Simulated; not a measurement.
# B2H2 (triplet): correlated methods under varied settings at distance B1–B2 = 1.767 Å

What do other methods and options give for B2H2 (triplet) at this geometry, and how long do they take?

Computed with an electronic-structure code, Gaussian basis. Level: the settings change from run to run.

11 further runs of the same task are left out: 10 that didn't finish, 1 set aside as unsound or not needed.

## Step 1: What is computed

The geometry derives from a PBE0/def2-TZVP stationary point (not a proven minimum). One bond is set to the value named and the two fragments are kept rigid.

4 atoms, charge 0, spin multiplicity 3.

Atoms are counted from 1 here; the program's logs count them from 0.

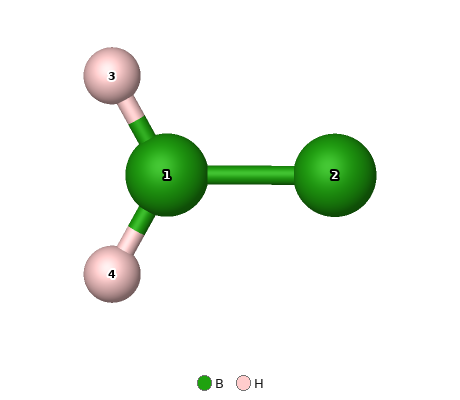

The geometry (boron green, hydrogen pink); atoms are numbered from 1 in the order of the file.

## Step 2: MRCISD+Q(relaxed)(8,6)/6-31G

Input file in.yaml:

```yaml
crystal:
  periodic: [false, false, false]
  atoms:
    - {symbol: B, position_ang: [0.000000, 0.000000, 0.758830]}
    - {symbol: B, position_ang: [0.000000, 0.000000, -1.008170]}
    - {symbol: H, position_ang: [0.000000, 1.047868, 1.337192]}
    - {symbol: H, position_ang: [0.000000, -1.047868, 1.337192]}
basis:
  gaussian: {orbitals: 6-31G}
magnetization: {spin_polarized: false, initial_magnetization: 2}
correlation: {method: fic_mrcisd_q_relaxed, electrons: valence, active_space: {window: {electrons: 8, orbitals: 6}}}
```

Started as:

```console
$ dft run in.yaml --threads 1 --pin off --events-out ev --progress --plain --max-ram 2393MiB
```

The log of the run, shortened:

```text
Functional definition: HF
  name "HF"
  cite "Fock, Z. Phys. 61, 126 (1930) doi:10.1007/BF01340294"
  parent pbe
[...]
316 factors; integrals over basis functions are off by at most 2.6e-4 eV
[...]
mean field -1370.44789663 eV, -50.3630312782 hartree, gradient 2.1e-6 eV, S^2 2.000000; 4 other end points of the search recorded, 0 dependent functions left out
reference -1370.44789663 eV, -50.3630312782 hartree; 7, 5 occupied and 15, 17 virtual orbitals, 316 factors
state -1370.77358917 eV, -50.3750002581 hartree
contracted CI cycle   1: correlation -0.00000000 eV, -0.0000000000 hartree, residual 1.02e1 eV
contracted CI cycle   2: correlation -2.12479312 eV, -0.0780847069 hartree, residual 2.69e0 eV
contracted CI cycle   3: correlation -2.30607421 eV, -0.0847466640 hartree, residual 1.06e0 eV
contracted CI cycle   4: correlation -2.33944416 eV, -0.0859729873 hartree, residual 5.14e-1 eV
contracted CI cycle   5: correlation -2.34728460 eV, -0.0862611182 hartree, residual 2.36e-1 eV
contracted CI cycle   6: correlation -2.34876244 eV, -0.0863154276 hartree, residual 1.05e-1 eV
contracted CI cycle   7: correlation -2.34900100 eV, -0.0863241947 hartree, residual 3.76e-2 eV
contracted CI cycle   8: correlation -2.34903300 eV, -0.0863253704 hartree, residual 1.39e-2 eV
contracted CI cycle   9: correlation -2.34903758 eV, -0.0863255389 hartree, residual 5.40e-3 eV
contracted CI cycle  10: correlation -2.34903836 eV, -0.0863255674 hartree, residual 2.26e-3 eV
[...]
state -1370.77358917 eV, -50.3750002581 hartree; corrected -1373.30595057 eV, -50.4680628231 hartree
state -1370.66240155 eV, -50.3709141888 hartree
contracted CI cycle   1: correlation 0.00000000 eV, 0.0000000000 hartree, residual 1.08e1 eV
contracted CI cycle   2: correlation -2.31426264 eV, -0.0850475833 hartree, residual 2.21e0 eV
contracted CI cycle   3: correlation -2.44657571 eV, -0.0899099992 hartree, residual 8.50e-1 eV
contracted CI cycle   4: correlation -2.46666948 eV, -0.0906484313 hartree, residual 3.81e-1 eV
contracted CI cycle   5: correlation -2.47135688 eV, -0.0908206900 hartree, residual 1.79e-1 eV
contracted CI cycle   6: correlation -2.47225664 eV, -0.0908537558 hartree, residual 9.23e-2 eV
contracted CI cycle   7: correlation -2.47245398 eV, -0.0908610077 hartree, residual 2.92e-2 eV
contracted CI cycle   8: correlation -2.47247382 eV, -0.0908617369 hartree, residual 9.35e-3 eV
contracted CI cycle   9: correlation -2.47247571 eV, -0.0908618066 hartree, residual 2.94e-3 eV
contracted CI cycle  10: correlation -2.47247594 eV, -0.0908618150 hartree, residual 1.01e-3 eV
contracted CI cycle  11: correlation -2.47247597 eV, -0.0908618160 hartree, residual 3.79e-4 eV
state -1370.66240155 eV, -50.3709141888 hartree; corrected -1373.31363859 eV, -50.4683453526 hartree
state -1370.66240155 eV, -50.3709141888 hartree; corrected -1373.31363859 eV, -50.4683453526 hartree
the orbitals are reached from a further start. From the first start the search ends at -1370.77358846 eV, -50.3750002323 hartree
WARN: the results are in doubt because another end's mean lies 0.111 eV lower, and its corrected mean 0.008 eV higher
Total energy: -1373.31363859 eV, -50.4683453526 hartree
In doubt: another end's mean lies 0.111 eV lower, and its corrected mean 0.008 eV higher
```

Run time: 1.3 s. Hardware: 1 thread of Arm Neoverse V1, shared host.

From the report: 48 determinants; active occupations 2.00, 2.00, 1.98, 1.00, 0.99, 0.02. The program marks this result as in doubt; its last lines say why.

## Step 3: CCSD(T) on UHF/6-31G

in.yaml, as its differences from that of step 2:

```diff
@@ -9,3 +9,5 @@
   gaussian: {orbitals: 6-31G}
-magnetization: {spin_polarized: false, initial_magnetization: 2}
-correlation: {method: fic_mrcisd_q_relaxed, electrons: valence, active_space: {window: {electrons: 8, orbitals: 6}}}
+magnetization: {spin_polarized: true, initial_magnetization: 2}
+correlation: {method: ccsd_t, electrons: outside_noble_gas}
+accuracy: high
+scf: {lower_state_search: off}
```

Launched as before.

The log of the run, shortened:

```text
Functional definition: HF
  name "HF"
  cite "Fock, Z. Phys. 61, 126 (1930) doi:10.1007/BF01340294"
  parent pbe
[...]
539 factors; integrals over basis functions are off by at most 2.2e-9 eV
[...]
mean field -1370.46475683 eV, -50.3636508789 hartree, gradient 3.0e-8 eV, S^2 2.002280; 0 other end points of the search recorded, 0 dependent functions left out
2 core orbitals not correlated: weight in the atoms' cores, before any rotation towards them, 1.000 or more for the frozen orbitals, at most 0.000 for the correlated occupied ones
reference -1370.46475683 eV, -50.3636508789 hartree; 5, 3 occupied and 15, 17 virtual orbitals, 539 factors
second order -2.02125624 eV of doubles, -0.00000000 eV of singles
cycle   1  -2.45739838 eV  change   -4.4e-1 eV  update   6.5e-2
[...]
cycle  24  -2.76167920 eV  change   6.2e-10 eV  update  3.7e-10
perturbative correction -0.07565379 eV, -0.0027802254 hartree
Total energy: -1373.30208982 eV, -50.4679209431 hartree
Checks for a lower state left out: stability, starts, cluster_reference, orbital_swaps, neighbouring_geometries, increment
```

It took 0.51 s on 1 thread of Arm Neoverse V1, shared host.

From the report: ⟨S²⟩ of the determinant 2.002 (pure triplet: 2.00); correlation -2.8373 eV; T1 0.037; largest double amplitude 0.09.

## Step 4: MRCISD+Q(2,9)/6-31G

in.yaml, as its differences from that of step 3:

```diff
@@ -9,5 +9,4 @@
   gaussian: {orbitals: 6-31G}
-magnetization: {spin_polarized: true, initial_magnetization: 2}
-correlation: {method: ccsd_t, electrons: outside_noble_gas}
+magnetization: {spin_polarized: false, initial_magnetization: 2}
+correlation: {method: fic_mrcisd_q, electrons: outside_noble_gas, active_space: {window: {electrons: 2, orbitals: 9}, states: [{multiplicity: 3, weights: [0.5, 1, 1]}]}}
 accuracy: high
-scf: {lower_state_search: off}
```

Launched as before.

The log of the run, shortened:

```text
Functional definition: HF
  name "HF"
  cite "Fock, Z. Phys. 61, 126 (1930) doi:10.1007/BF01340294"
  parent pbe
[...]
539 factors; integrals over basis functions are off by at most 2.2e-9 eV
[...]
mean field -1370.44793169 eV, -50.3630325666 hartree, gradient 2.5e-8 eV, S^2 2.000000; 4 other end points of the search recorded, 0 dependent functions left out
reference -1370.44793169 eV, -50.3630325666 hartree; 7, 5 occupied and 15, 17 virtual orbitals, 539 factors
state -1370.49500130 eV, -50.3647623429 hartree
state -1369.37137716 eV, -50.3234699175 hartree
state -1367.19221475 eV, -50.2433871761 hartree
contracted CI cycle   1: correlation 0.00000000 eV, 0.0000000000 hartree, residual 1.09e1 eV
contracted CI cycle   2: correlation -2.43982596 eV, -0.0896619502 hartree, residual 2.28e0 eV
contracted CI cycle   3: correlation -2.57335700 eV, -0.0945691256 hartree, residual 7.07e-1 eV
[...]
contracted CI cycle   9: correlation -3.02368352 eV, -0.1111183200 hartree, residual 1.74e-3 eV
contracted CI cycle  10: correlation -3.02368361 eV, -0.1111183232 hartree, residual 6.05e-4 eV
contracted CI cycle  11: correlation -3.02368362 eV, -0.1111183236 hartree, residual 2.14e-4 eV
contracted CI cycle  12: correlation -3.02368362 eV, -0.1111183237 hartree, residual 7.99e-5 eV
contracted CI cycle  13: correlation -3.02368362 eV, -0.1111183237 hartree, residual 2.66e-5 eV
contracted CI cycle  14: correlation -3.02368362 eV, -0.1111183237 hartree, residual 9.05e-6 eV
contracted CI cycle  15: correlation -3.02368362 eV, -0.1111183237 hartree, residual 2.89e-6 eV
contracted CI cycle  16: correlation -3.02368362 eV, -0.1111183237 hartree, residual 9.34e-7 eV
contracted CI cycle  17: correlation -3.02368362 eV, -0.1111183237 hartree, residual 3.13e-7 eV
state -1367.19221475 eV, -50.2433871761 hartree; corrected -1370.61594718 eV, -50.3692070219 hartree
Total energy: -1371.69755940 eV, -50.4089555379 hartree
```

It took 6.5 s on 1 thread of Arm Neoverse V1, shared host; peak memory 0.31 GiB.

From the report: 18 determinants; active occupations (of the averaged states) 0.80, 0.60, 0.60, 0.00, 0.00, 0.00, 0.00, 0.00, 0.00.

## Step 5: CASSCF(6,8)/6-31G

in.yaml, as its differences from that of step 4:

```diff
@@ -10,3 +10,2 @@
 magnetization: {spin_polarized: false, initial_magnetization: 2}
-correlation: {method: fic_mrcisd_q, electrons: outside_noble_gas, active_space: {window: {electrons: 2, orbitals: 9}, states: [{multiplicity: 3, weights: [0.5, 1, 1]}]}}
-accuracy: high
+correlation: {active_space: {window: {electrons: 6, orbitals: 8}, states: [{multiplicity: 3, weights: [1, 0.5, 1, 0.5]}], root: 3}}
```

The command is unchanged.

The log of the run:

```text
Functional definition: HF
  name "HF"
  cite "Fock, Z. Phys. 61, 126 (1930) doi:10.1007/BF01340294"
  parent pbe
  exchange = exact_x
  correlation = 0
505 factors; integrals over basis functions are off by at most 1.7e-7 eV
mean field evaluation 1: about -1368.6927 eV, gradient 1.1e1 eV
mean field evaluation 2: about -1368.6922 eV, gradient 1.1e1 eV
mean field evaluation 4: about -1370.1238 eV, gradient 2.4e0 eV
mean field evaluation 8: about -1370.4481 eV, gradient 3.8e-2 eV
mean field evaluation 16: about -1370.4477 eV, gradient 2.0e-1 eV
mean field -1370.44793167 eV, -50.3630325660 hartree, gradient 2.1e-6 eV, S^2 2.000000; 4 other end points of the search recorded, 0 dependent functions left out
reference -1370.44793167 eV, -50.3630325660 hartree; 7, 5 occupied and 15, 17 virtual orbitals, 505 factors
state -1371.79220959 eV, -50.4124338684 hartree
state -1370.47757136 eV, -50.3641218046 hartree
state -1369.02335061 eV, -50.3106801775 hartree
state -1367.73083552 eV, -50.2631811241 hartree
Total energy: -1367.73083552 eV, -50.2631811241 hartree
```

Run time: 12 s. Hardware: 1 thread of Arm Neoverse V1, shared host.

From the report: 3,136 determinants; active occupations (of the averaged states) 1.97, 1.88, 0.74, 0.70, 0.52, 0.15, 0.02, 0.02.

## Step 6: All runs side by side

Where basis and cores are those of an earlier FCI/6-31G run (-1373.3365 eV), and the state is the same kind, the miss against it is given. † marks a result that the program doubts.

| level | correlated | functions | energy (eV) | from FCI (meV) | time |
| --- | --- | --- | --- | --- | --- |
| MRCISD+Q(relaxed)(8,6)/6-31G † | valence | 22 | -1373.3136 |  | 1.3 s |
| CCSD(T) on UHF/6-31G | outside noble gas | 22 | -1373.3021 | 34.5 | 0.51 s |
| MRCISD+Q(2,9)/6-31G (mean of several states) | outside noble gas | 22 | -1371.6976 |  | 6.5 s |
| CASSCF(6,8)/6-31G (excited root 3 of an average) |  | 22 | -1367.7308 |  | 12 s |

## Step 7: Summary of results

| quantity | value |
| --- | --- |
| runs | 4 |
| quickest | CCSD(T) on UHF/6-31G, 0.51 s |
| slowest | CASSCF(6,8)/6-31G (excited root 3 of an average), 12 s |

In words: Total energies in different bases, with other cores or another treatment of relativity can't be set against each other. CASSCF(6,8)/6-31G (excited root 3 of an average) took 23 times as long as CCSD(T) on UHF/6-31G; the jobs differ in more than the method.
